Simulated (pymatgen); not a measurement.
# AlP: X-ray and neutron lines compared

AlP in the hexagonal space group P6₃mc, a = 3.863 Å and c = 6.341 Å (computed by DFT). The two patterns below are simulations from the same structure, for X-rays of 0.4959 Å and neutrons of 1.225 Å (without magnetic scattering). The axis Q = 4π sin θ/λ doesn’t depend on the wavelength, so lines of the same planes stand at the same place.

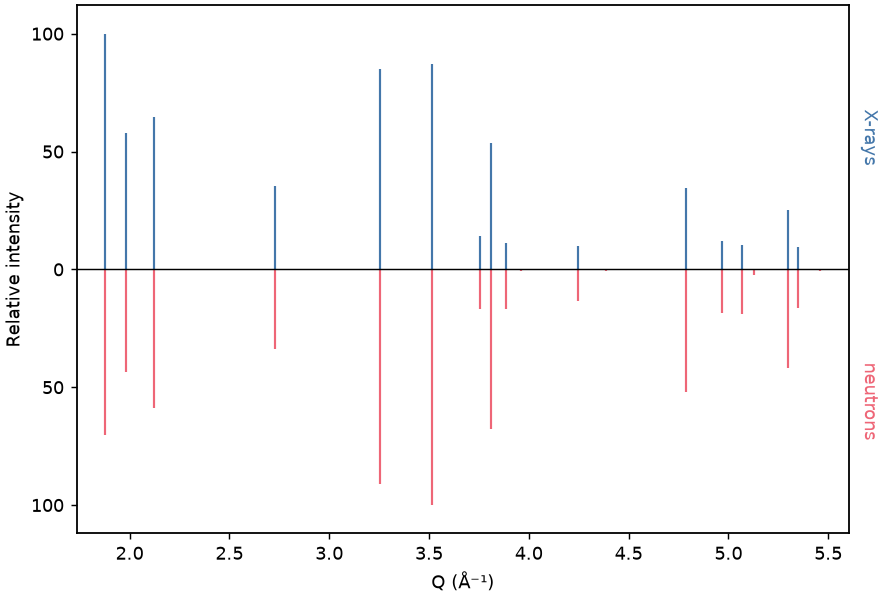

In the range that both cover, (100) (d = 3.346 Å) is the strongest line with X-rays and (103) (d = 1.787 Å) with neutrons. (100) goes from 100 % with X-rays to 70 % with neutrons. X-rays scatter from electrons, so P with 15 of them outweighs Al with 13, and the atoms' scattering falls off towards high Q. Neutrons scatter from nuclei, without such a fall-off, and with scattering lengths that have nothing to do with the number of electrons: 5.1 fm for P and 3.4 fm for Al. The X-ray pattern was computed with the atoms at rest, the neutron pattern with B factors of 0.6 to 0.8 Å². Both patterns are scaled to their strongest line in the range shown; lines under about 1 % are missing. AlP normally takes another structure (F4̄3m).

What the underlying runs cost (pymatgen, AlP), all on 1 thread of Arm Neoverse V1, shared host:

| run | wall time |
| --- | --- |
| X-ray powder pattern | 1.6 s |
| neutron powder pattern | 1.5 s |
